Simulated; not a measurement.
# Relaxation around a Zn interstitial in ZnIn₂S₄

A Zn interstitial in ZnIn₂S₄, a crystal with space group Fd3̄m: charge state +1, in a supercell of 57 atoms whose total spin moment was set to 1 μB. The atoms were relaxed with PBEsol.

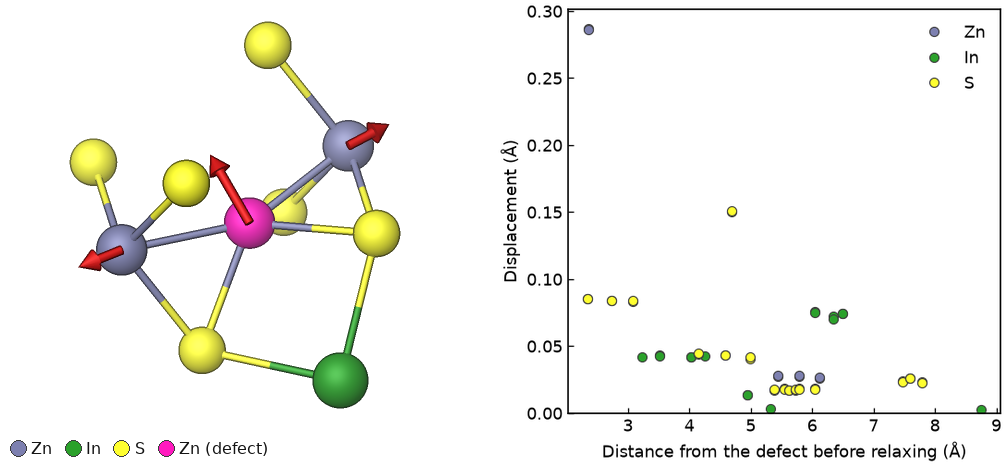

Left: the surroundings of the defect before relaxing, with arrows 3 times as long as the displacements. Right: how far each other atom moves.

The nearest neighbours of the Zn atom are two S and two Zn. Their distance from it grows from 2.35 to 2.58 Å on average. Four S from farther out come as near as that, 2.61–2.64 Å away. Zn itself leaves the site's centre by 0.47 Å. The largest displacement of another atom is 0.29 Å; beyond 5.3 Å, half the shortest distance between a defect and its periodic image, no atom moves by more than 0.08 Å.

Measured cost: 3.2 min on 4 threads of Arm Neoverse V2, shared host (relaxation of atoms, PBEsol, spin-polarised, Zn9In16S32, 57 atoms, charge +1, k-mesh 1×1×1, cutoff 420 eV).
